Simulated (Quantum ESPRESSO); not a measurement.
Run report: GaSb, single-point calculation (part 1 of 4)

The run: single-point calculation of GaSb (2 atoms in the cell). Method and program: Hartree–Fock for a periodic cell, SG15 PBE 1.2, no spin polarisation (Quantum ESPRESSO 7.5).

The structure derives from an entry of the Crystallography Open Database. The volume is scaled by 0.96.

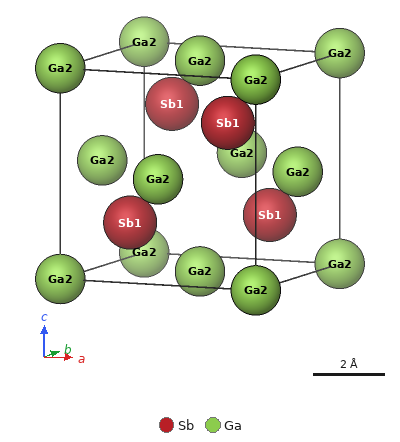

Fig. 1: The structure as given in the input (spheres-only view of the cell 4 times as large as that of the calculation, set on its symmetry axes, seen slightly off an axis; atoms are numbered from 1 in the order of the input).

Input file:
```
&CONTROL
  calculation = 'scf'
  prefix = 'pwscf'
  outdir = './tmp'
  pseudo_dir = './pseudo'
  tprnfor = .true.
  tstress = .true.
  disk_io = 'nowf'
/
&SYSTEM
  ibrav = 0
  nat = 2
  ntyp = 2
  ecutwfc = 70
  nbnd = 20
  input_dft = 'hf'
  occupations = 'smearing'
  smearing = 'fd'
  degauss = 0.00367493
  nqx1 = 2
  nqx2 = 2
  nqx3 = 2
  ecutfock = 140
/
&ELECTRONS
  conv_thr = 1d-07
  electron_maxstep = 120
  mixing_beta = 0.5
  adaptive_thr = .true.
/
ATOMIC_SPECIES
Sb   121.7600 Sb_ONCV_PBE-1.2.upf
Ga    69.7230 Ga_ONCV_PBE-1.2.upf
CELL_PARAMETERS angstrom
   0.0000000000    3.0176570942    3.0176570942
   3.0176570942    0.0000000000    3.0176570942
   3.0176570942    3.0176570942    0.0000000000
ATOMIC_POSITIONS crystal
Sb     0.7500000000    0.7500000000    0.7500000000
Ga     0.0000000000    0.0000000000    0.0000000000
K_POINTS automatic
4 4 4 0 0 0
```

Machine: 2 threads of Arm Neoverse V2, 24 GiB of memory available, shared host.

Run as:
```bash
OMP_NUM_THREADS=1 mpirun -n 2 pw.x -in pw.in > pw.out
```

What the program printed:
```
This program is part of the open-source Quantum ESPRESSO suite
     for quantum simulation of materials; please cite
         "P. Giannozzi et al., J. Phys.:Condens. Matter 21 395502 (2009);
         "P. Giannozzi et al., J. Phys.:Condens. Matter 29 465901 (2017);
         "P. Giannozzi et al., J. Chem. Phys. 152 154105 (2020);
          URL
     in publications or presentations arising from this work. More details at

     IMPORTANT: XC functional enforced from input :
     Exchange-correlation= HF
                           (   5   0   0   0   0   0   0)
     EXX-fraction              =        1.00
     Any further DFT definition will be discarded
     Please, verify this is what you really want

     Message from routine setup:
     using ibrav=0 with symmetry is DISCOURAGED, use correct ibrav instead

     Subspace diagonalization in iterative solution of the eigenvalue problem:
     a serial algorithm will be used

     EXX: q-point mesh:     2    2    2
     EXX: setup a grid of 40 q-points centered on each k-point
     (k+q)-points:
   0.0000000   0.0000000   0.0000000         1    1
  -0.3535534  -0.3535534   0.3535534         3    1
  -0.3535534   0.3535534  -0.3535534         3    4
  -0.7071068  -0.0000000   0.0000000         7    1
   0.3535534  -0.3535534  -0.3535534         3    3
  -0.0000000  -0.7071068   0.0000000         7    5
   0.0000000  -0.0000000  -0.7071068         7    9
   0.3535534   0.3535534   0.3535534         3    2
   0.1767767   0.1767767  -0.1767767         2    1
  -0.1767767  -0.1767767   0.1767767         2   -1
  -0.1767767   0.5303301  -0.5303301         5    4
   0.1767767  -0.5303301   0.5303301         5   -4
   0.5303301  -0.1767767  -0.5303301         5    5
  -0.5303301   0.1767767   0.5303301         5   -5
  -0.5303301  -0.5303301  -0.1767767         5  -11
   0.5303301   0.5303301   0.1767767         5   11
   0.3535534   0.0000000  -0.0000000         4    1
   0.0000000  -0.3535534   0.3535534         6    1
  -0.0000000   0.3535534  -0.3535534         6   -1
  -0.3535534  -0.0000000   0.0000000         4   -1
  -0.0000000   0.3535534   0.3535534         6    2
  -0.3535534   0.0000000   0.7071068         8   -9
   0.3535534  -0.0000000  -0.7071068         8    9
   0.0000000  -0.3535534  -0.3535534         6   -2
  -0.1767767  -0.5303301   0.5303301         5    1
   0.1767767  -0.1767767   0.1767767         2    4
   0.1767767   0.5303301  -0.5303301         5   -1
  -0.1767767   0.1767767  -0.1767767         2   -4
  -0.5303301  -0.1767767  -0.5303301         5   -8
   0.5303301  -0.5303301  -0.1767767         5   10
   0.5303301   0.1767767   0.5303301         5    8
  -0.5303301   0.5303301   0.1767767         5  -10
  -0.7071068   0.3535534  -0.0000000         8    1
   0.3535534   0.0000000   0.3535534         6   -6
  -0.3535534  -0.0000000   0.3535534         6   -5
   0.0000000   0.3535534  -0.0000000         4    5
  -0.3535534  -0.0000000  -0.3535534         6    6
   0.7071068  -0.3535534   0.0000000         8   -1
  -0.0000000  -0.3535534   0.0000000         4   -5
   0.3535534   0.0000000  -0.3535534         6    5

     --------------------
     sticks:   dense  smooth     PW     G-vecs:    dense   smooth      PW
     Min         630     630    180                14681    14681    2286
     Max         631     631    181                14682    14682    2287
     Sum        1261    1261    361                29363    29363    4573

     Using Slab Decomposition

     bravais-lattice index     =            0
     lattice parameter (alat)  =       8.0646  a.u.
     unit-cell volume          =     370.8824 (a.u.)^3
     number of atoms/cell      =            2
     number of atomic types    =            2
     number of electrons       =        28.00
     number of Kohn-Sham states=           20
     kinetic-energy cutoff     =      70.0000  Ry
     charge density cutoff     =     280.0000  Ry
     cutoff for Fock operator  =     140.0000  Ry
     scf convergence threshold =      1.0E-07
     mixing beta               =       0.5000
     number of iterations used =            8  plain     mixing
     Exchange-correlation= HF
                           (   5   0   0   0   0   0   0)
     EXX-fraction              =        1.00

     celldm(1)=   8.064617  celldm(2)=   0.000000  celldm(3)=   0.000000
     celldm(4)=   0.000000  celldm(5)=   0.000000  celldm(6)=   0.000000

     crystal axes: (cart. coord. in units of alat)
               a(1) = (   0.000000   0.707107   0.707107 )
               a(2) = (   0.707107   0.000000   0.707107 )
               a(3) = (   0.707107   0.707107   0.000000 )

     reciprocal axes: (cart. coord. in units 2 pi/alat)
               b(1) = ( -0.707107  0.707107  0.707107 )
               b(2) = (  0.707107 -0.707107  0.707107 )
               b(3) = (  0.707107  0.707107 -0.707107 )

     PseudoPot. # 1 for Sb read from file:
     Sb_ONCV_PBE-1.2.upf
     Pseudo is Norm-conserving, Zval = 15.0
     Generated using ONCVPSP code by D. R. Hamann
     Using radial grid of  602 points,  6 beta functions with:
                l(1) =   0
                l(2) =   0
                l(3) =   1
                l(4) =   1
                l(5) =   2
                l(6) =   2

     PseudoPot. # 2 for Ga read from file:
     Ga_ONCV_PBE-1.2.upf
     Pseudo is Norm-conserving, Zval = 13.0
     Generated using ONCVPSP code by D. R. Hamann
     Using radial grid of  602 points,  6 beta functions with:
                l(1) =   0
                l(2) =   0
                l(3) =   1
                l(4) =   1
                l(5) =   2
                l(6) =   2

     atomic species   valence    mass     pseudopotential
     Sb               15.00   121.76000     Sb( 1.00)
     Ga               13.00    69.72300     Ga( 1.00)

     24 Sym. Ops. (no inversion) found

   Cartesian axes

     site n.     atom                  positions (alat units)
         1        Sb     tau(   1) = (   1.0606602   1.0606602   1.0606602  )
         2        Ga     tau(   2) = (   0.0000000   0.0000000   0.0000000  )

     number of k points=     8  Fermi-Dirac smearing, width (Ry)=  0.0037
                       cart. coord. in units 2pi/alat
        k(    1) = (   0.0000000   0.0000000   0.0000000), wk =   0.0312500
        k(    2) = (   0.1767767   0.1767767  -0.1767767), wk =   0.2500000
        k(    3) = (  -0.3535534  -0.3535534   0.3535534), wk =   0.1250000
        k(    4) = (   0.3535534   0.0000000   0.0000000), wk =   0.1875000
        k(    5) = (  -0.1767767  -0.5303301   0.5303301), wk =   0.7500000
        k(    6) = (   0.0000000  -0.3535534   0.3535534), wk =   0.3750000
        k(    7) = (  -0.7071068   0.0000000   0.0000000), wk =   0.0937500
        k(    8) = (  -0.7071068   0.3535534   0.0000000), wk =   0.1875000

     Dense  grid:    29363 G-vectors     FFT dimensions: (  45,  45,  45)

     EXX: ACE will be initialized later

     Initial potential from superposition of free atoms

     starting charge      27.8643, renormalised to      28.0000
     Starting wfcs are random

     Self-consistent Calculation

     iteration #  1     ecut=    70.00 Ry     beta= 0.50
     Davidson diagonalization with overlap
     ethr =  1.00E-02,  avg # of iterations = 11.2

     Threshold (ethr) on eigenvalues was too large:
     Diagonalizing with lowered threshold

     Davidson diagonalization with overlap
     ethr =  3.22E-04,  avg # of iterations =  2.5

     total energy              =    -268.21921535 Ry
     estimated scf accuracy    <       0.07970513 Ry

     iteration #  2     ecut=    70.00 Ry     beta= 0.50
     Davidson diagonalization with overlap
     ethr =  2.85E-04,  avg # of iterations =  2.5

     total energy              =    -268.23009644 Ry
     estimated scf accuracy    <       0.00594645 Ry

     iteration #  3     ecut=    70.00 Ry     beta= 0.50
     Davidson diagonalization with overlap
     ethr =  2.12E-05,  avg # of iterations =  6.0

     End of self-consistent calculation

          k = 0.0000 0.0000 0.0000 (  3695 PWs)   bands (ev):

   -17.1380 -17.1380 -17.1380 -17.0962 -17.0962  -3.2061  -3.2061  -3.2060
    -3.1379  -3.1378  -0.7171  11.0936  11.0936  11.0936  11.3740  13.7671
    13.7671  13.7671  16.6260  19.8951

          k = 0.1768 0.1768-0.1768 (  3660 PWs)   bands (ev):

   -17.1377 -17.1361 -17.1361 -17.0958 -17.0958  -3.2305  -3.1972  -3.1972
    -3.1388  -3.1388  -0.0490   6.9365  10.3252  10.3252  11.8942  14.6788
    14.6790  16.3752  18.0491  18.6871

          k =-0.3536-0.3536 0.3536 (  3648 PWs)   bands (ev):

   -17.1374 -17.1343 -17.1343 -17.0952 -17.0952  -3.2531  -3.1902  -3.1901
    -3.1381  -3.1381   1.0822   4.4101   9.8435   9.8435  11.4659  14.7414
    14.7414  17.2547  20.5523  21.1721

          k = 0.3536 0.0000 0.0000 (  3655 PWs)   bands (ev):

   -17.1402 -17.1341 -17.1340 -17.0974 -17.0941  -3.2446  -3.1880  -3.1879
    -3.1464  -3.1359   0.1856   6.9799   9.2788   9.2788  12.1428  13.7543
    16.6836  16.6840  17.6498  20.1173

          k =-0.1768-0.5303 0.5303 (  3659 PWs)   bands (ev):

   -17.1390 -17.1330 -17.1321 -17.0970 -17.0936  -3.2624  -3.1822  -3.1793
    -3.1469  -3.1367   1.4013   4.6948   7.7455   8.9357  12.5213  15.0351
    16.2190  16.9653  20.2394  21.3961

          k = 0.0000-0.3536 0.3536 (  3669 PWs)   bands (ev):

   -17.1367 -17.1348 -17.1340 -17.0954 -17.0953  -3.2526  -3.1873  -3.1868
    -3.1410  -3.1401   0.9270   5.3914   7.6132   9.7604  13.0423  15.6896
    15.7524  16.1542  18.1209  19.7279

          k =-0.7071 0.0000 0.0000 (  3692 PWs)   bands (ev):

   -17.1423 -17.1301 -17.1301 -17.0986 -17.0919  -3.2756  -3.1697  -3.1696
    -3.1574  -3.1342   2.0149   3.9757   8.3109   8.3109  11.7625  12.0908
    20.0388  20.0395  21.4295  22.1054

          k =-0.7071 0.3536 0.0000 (  3676 PWs)   bands (ev):

   -17.1373 -17.1350 -17.1301 -17.0969 -17.0936  -3.2679  -3.1799  -3.1740
    -3.1466  -3.1394   2.0742   4.1246   7.4554   7.6751  14.8344  15.2887
    15.5450  15.6731  21.3195  21.4414

     the Fermi energy is    11.2491 ev

!    total energy              =    -268.23054266 Ry
     estimated scf accuracy    <       0.00065454 Ry
     smearing contrib. (-TS)   =      -0.00012359 Ry
     internal energy E=F+TS    =    -268.23041907 Ry

     convergence has been achieved in   3 iterations

     Using ACE for calculation of exact exchange

     EXX grid:    10417 G-vectors     FFT dimensions: (  32,  32,  32)
     ACE projected onto    20 (nbndproj) and applied to    20 (nbnd) bands

     EXX: now go back to refine exchange calculation

     Self-consistent Calculation

     iteration #  1     ecut=    70.00 Ry     beta= 0.50
     Davidson diagonalization with overlap
     ethr =  2.12E-05,  avg # of iterations =  4.1

     total energy              =    -264.51209886 Ry
     estimated scf accuracy    <       0.02216094 Ry

     iteration #  2     ecut=    70.00 Ry     beta= 0.50
     Davidson diagonalization with overlap
     ethr =  7.91E-05,  avg # of iterations =  2.0

     total energy              =    -264.51484921 Ry
     estimated scf accuracy    <       0.00103899 Ry

     iteration #  3     ecut=    70.00 Ry     beta= 0.50
     Davidson diagonalization with overlap
     ethr =  3.71E-06,  avg # of iterations =  2.0

     End of self-consistent calculation

          k = 0.0000 0.0000 0.0000 (  3695 PWs)   bands (ev):

   -22.4944 -22.4943 -22.4941 -22.3679 -22.3664 -10.9796 -10.9792 -10.9771
   -10.8327 -10.8321  -8.9146   6.6555   6.6556   6.6557  13.9735  16.6816
    16.6817  16.6819  20.5995  24.7423

          k = 0.1768 0.1768-0.1768 (  3660 PWs)   bands (ev):

   -22.4596 -22.4593 -22.3297 -22.2858 -22.2846 -10.9894 -10.9818 -10.9812
   -10.8484 -10.8482  -7.9830   2.3958   5.7401   5.7405  14.9334  17.5709
    17.5805  19.4550  22.0545  22.8319

          k =-0.3536-0.3536 0.3536 (  3648 PWs)   bands (ev):

   -22.5822 -22.5188 -22.5185 -22.4090 -22.4085 -11.1032 -10.9337 -10.9329
   -10.8117 -10.8109  -6.4248  -1.1423   5.1056   5.1078  14.2521  18.1008
    18.1121  21.1798  24.1593  25.5897

          k = 0.3536 0.0000 0.0000 (  3655 PWs)   bands (ev):

   -22.4391 -22.3594 -22.3593 -22.3497 -22.2030 -11.0522 -10.9319 -10.9299
   -10.8917 -10.8331  -7.6893   2.6509   4.5959   4.5960  15.0406  16.7874
    19.7105  19.7110  21.3514  24.0715

          k =-0.1768-0.5303 0.5303 (  3659 PWs)   bands (ev):

   -22.5221 -22.4932 -22.3417 -22.3172 -22.2898 -11.1110 -10.9406 -10.8978
   -10.8574 -10.8420  -5.9819  -0.8035   3.3982   4.1376  15.5370  17.9154
    19.5704  20.2063  24.1001  25.9506

          k = 0.0000-0.3536 0.3536 (  3669 PWs)   bands (ev):

   -22.4486 -22.3958 -22.3846 -22.3470 -22.1963 -11.0748 -10.9399 -10.9345
   -10.8994 -10.8156  -6.6378   0.1702   3.2429   5.1755  15.9978  18.6152
    18.9109  19.2754  22.1362  23.5254

          k =-0.7071 0.0000 0.0000 (  3692 PWs)   bands (ev):

   -22.5679 -22.5508 -22.5506 -22.4542 -22.3841 -11.1353 -10.8970 -10.8964
   -10.8479 -10.7943  -5.1525  -1.8505   3.4082   3.4083  14.8061  15.2454
    23.8883  23.8948  25.0818  26.2664

          k =-0.7071 0.3536 0.0000 (  3676 PWs)   bands (ev):

   -22.4759 -22.4140 -22.3930 -22.3873 -22.1882 -11.1042 -10.9398 -10.9193
   -10.9059 -10.8100  -4.9119  -1.8464   2.8746   3.3208  17.4830  18.3202
    18.5960  19.1545  25.1896  25.9629

     the Fermi energy is     8.0732 ev

!    total energy              =    -264.51502972 Ry
     estimated scf accuracy    <       0.00004780 Ry
     smearing contrib. (-TS)   =      -0.00000000 Ry
     internal energy E=F+TS    =    -264.51502972 Ry

     convergence has been achieved in   3 iterations

     Using ACE for calculation of exact exchange
     ACE projected onto    20 (nbndproj) and applied to    20 (nbnd) bands

     total energy              =    -264.53756260 Ry
     Harris-Foulkes estimate   =    -264.53761040 Ry
     est. exchange err (dexx)  =       0.02253289 Ry
     - averaged Fock potential =      51.88105677 Ry
     + Fock energy (ACE)       =     -25.97572316 Ry

     scf convergence threshold =          2.3E-03 Ry

     EXX: now go back to refine exchange calculation

     Self-consistent Calculation

     iteration #  1     ecut=    70.00 Ry     beta= 0.50
     Davidson diagonalization with overlap
     ethr =  3.71E-06,  avg # of iterations =  3.4

     total energy              =    -264.54548488 Ry
     estimated scf accuracy    <       0.00350346 Ry

     iteration #  2     ecut=    70.00 Ry     beta= 0.50
     Davidson diagonalization with overlap
     ethr =  1.25E-05,  avg # of iterations =  1.9

     End of self-consistent calculation

          k = 0.0000 0.0000 0.0000 (  3695 PWs)   bands (ev):

   -22.3783 -22.3776 -22.3768 -22.2368 -22.2361 -11.1297 -11.1295 -11.1294
   -10.9676 -10.9663  -9.0363   6.1217   6.1233   6.1249  14.5011  16.8091
    16.8093  16.8112  20.6352  24.8447

          k = 0.1768 0.1768-0.1768 (  3660 PWs)   bands (ev):

   -22.3233 -22.3231 -22.1694 -22.1239 -22.1233 -11.1614 -11.1400 -11.1399
   -11.0028 -11.0025  -8.0786   2.2653   5.4598   5.4604  15.0891  17.6205
    17.6233  19.4368  22.0898  22.9007

          k =-0.3536-0.3536 0.3536 (  3648 PWs)   bands (ev):

   -22.4658 -22.4041 -22.4032 -22.2802 -22.2786 -11.2594 -11.0841 -11.0838
   -10.9490 -10.9482  -6.6119  -1.2252   4.7821   4.7834  14.4764  18.2049
    18.2069  21.2039  24.0971  25.6008

          k = 0.3536 0.0000 0.0000 (  3655 PWs)   bands (ev):

   -22.2943 -22.1995 -22.1985 -22.1984 -22.0281 -11.2171 -11.0963 -11.0955
   -11.0449 -10.9979  -7.7770   2.5330   4.3773   4.3774  15.1503  16.8655
    19.6715  19.6717  21.3973  24.0691

          k =-0.1768-0.5303 0.5303 (  3659 PWs)   bands (ev):

   -22.3841 -22.3544 -22.1829 -22.1549 -22.1293 -11.2720 -11.0973 -11.0620
   -11.0140 -10.9976  -6.1140  -0.8942   3.2574   3.9041  15.6442  17.8951
    19.5967  20.2039  24.0563  25.9632

          k = 0.0000-0.3536 0.3536 (  3669 PWs)   bands (ev):

   -22.3021 -22.2349 -22.2331 -22.1887 -22.0222 -11.2405 -11.1004 -11.0977
   -11.0534 -10.9798  -6.7368   0.0613   3.1099   4.9241  16.0818  18.6240
    18.9264  19.2796  22.2035  23.5052

          k =-0.7071 0.0000 0.0000 (  3692 PWs)   bands (ev):

   -22.4525 -22.4347 -22.4340 -22.3264 -22.2543 -11.2951 -11.0441 -11.0438
   -10.9844 -10.9338  -5.4073  -1.8668   3.1507   3.1525  14.9379  15.3980
    23.8698  23.8714  25.0233  26.2764

          k =-0.7071 0.3536 0.0000 (  3676 PWs)   bands (ev):

   -22.3282 -22.2591 -22.2348 -22.2249 -22.0147 -11.2711 -11.0925 -11.0826
   -11.0588 -10.9769  -5.0728  -1.8954   2.7136   3.1948  17.4380  18.3410
    18.6196  19.2135  25.1399  25.9102

     the Fermi energy is     8.1231 ev

!    total energy              =    -264.54588299 Ry
     estimated scf accuracy    <       0.00017411 Ry
     smearing contrib. (-TS)   =       0.00000000 Ry
     internal energy E=F+TS    =    -264.54588299 Ry

     convergence has been achieved in   2 iterations

     Using ACE for calculation of exact exchange
     ACE projected onto    20 (nbndproj) and applied to    20 (nbnd) bands

     total energy              =    -264.54976090 Ry
     Harris-Foulkes estimate   =    -264.54993501 Ry
     est. exchange err (dexx)  =       0.00387791 Ry
     - averaged Fock potential =      51.98755240 Ry
     + Fock energy (ACE)       =     -26.01570716 Ry

     scf convergence threshold =          3.9E-04 Ry

     EXX: now go back to refine exchange calculation

     Self-consistent Calculation

     iteration #  1     ecut=    70.00 Ry     beta= 0.50
     Davidson diagonalization with overlap
     ethr =  1.25E-05,  avg # of iterations =  2.0

     total energy              =    -264.55102067 Ry
     estimated scf accuracy    <       0.00054684 Ry

     iteration #  2     ecut=    70.00 Ry     beta= 0.50
     Davidson diagonalization with overlap
     ethr =  1.95E-06,  avg # of iterations =  2.0

     End of self-consistent calculation

          k = 0.0000 0.0000 0.0000 (  3695 PWs)   bands (ev):

   -22.2991 -22.2986 -22.2979 -22.1550 -22.1541 -11.2278 -11.2277 -11.2276
   -11.0632 -11.0624  -9.0605   6.0159   6.0174   6.0186  14.5742  16.8897
    16.8900  16.8914  20.6234  24.8953

          k = 0.1768 0.1768-0.1768 (  3660 PWs)   bands (ev):

   -22.2306 -22.2305 -22.0712 -22.0235 -22.0233 -11.2697 -11.2399 -11.2399
   -11.1053 -11.1051  -8.0895   2.2365   5.3832   5.3835  15.1556  17.6627
    17.6633  19.4381  22.0903  22.9383

          k =-0.3536-0.3536 0.3536 (  3648 PWs)   bands (ev):
```

Time and hardware: the HF single point behind this (2 atoms in its input) took 2.2 min of wall time on 2 MPI ranks of Arm Neoverse V2. The machine was shared with other jobs.
